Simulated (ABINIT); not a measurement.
System: CO2, space group I-42d.

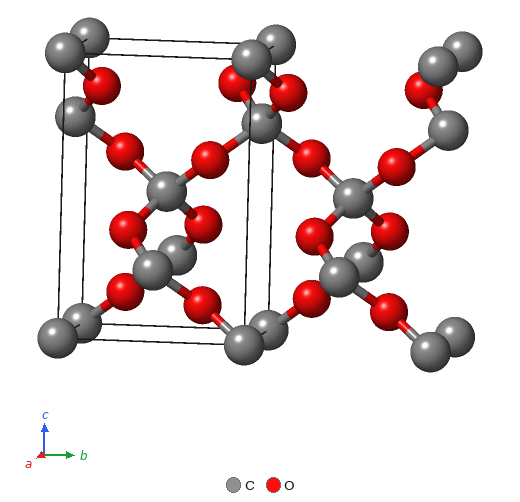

The structure (carbon grey, oxygen red). Bonds to atoms that aren't drawn are left out. 1×2×1 conventional cells are drawn. Some periodic images of atoms are drawn too.

Symmetry: I-42d, No. 122, tetragonal system. The conventional cell has a = 3.871 Å, b = 3.871 Å, c = 5.897 Å, α = 90.00°, β = 90.00°, γ = 90.00°. C has 4 O at 1.38 Å nearest. Nearest to O lie 2 C at 1.38 Å. Farther neighbours and most contacts between anions are not listed.

```xyz
6
Lattice="-1.9354 1.9354 2.9483 1.9354 -1.9354 2.9483 1.9354 1.9354 -2.9483" Properties=species:S:1:pos:R:3 pbc="T T T"
C     0.0000    1.9354    1.4741
C     0.0000    0.0000    0.0000
O    -0.9677    1.2801    2.2112
O     2.9030    0.6552   -0.7371
O     0.6552    0.9677    0.7371
O     1.2801    0.9677    3.6854
```

Computed with ABINIT 10.8.3: DFT LDA, scalar-relativistic, plane waves, PseudoDojo norm-conserving pseudopotentials. Run with cutoff 37 Ha, 8×8×8 k-mesh, nonlocal form spherical harmonics, fixed occupations, q point (0, 0, 0), field response on, tolvrs 1.00e-10.

What does the calculation give for the high-frequency dielectric tensor?

With one main axis (tetragonal system), two principal values must be equal and the third, along that axis, is free. The principal values of the high-frequency dielectric tensor are 3.17, 3.20 and 3.20.

High-frequency dielectric tensor:

```
3.20 0.00 0.00
0.00 3.20 0.00
0.00 0.00 3.17
```

Wall times in the study that this comes from, which may hold more runs than are used here (ABINIT, LDA, CO2, 6 atoms, k-mesh 8×8×8, cutoff 37 Ha), all on 8 MPI ranks of Arm Neoverse N1, shared host:

| run | wall time |
| --- | --- |
| single point | 45 s |
| zone-centre linear response | 21 min |

Each time is that of one step. Some steps read the files of earlier runs, which need not all be listed here.

[Host names and launcher messages were left out of these logs when they were recorded.]

[Logs are printed without paths, hosts, clocks, repeated set-up lines and the standing remarks that a program may print on its own settings, such as how far it seeks lower states.]

[Hosts, paths, dates, database ids (printed as entryN), source tags and the programs' standing remarks are cut or masked in the printed files.]
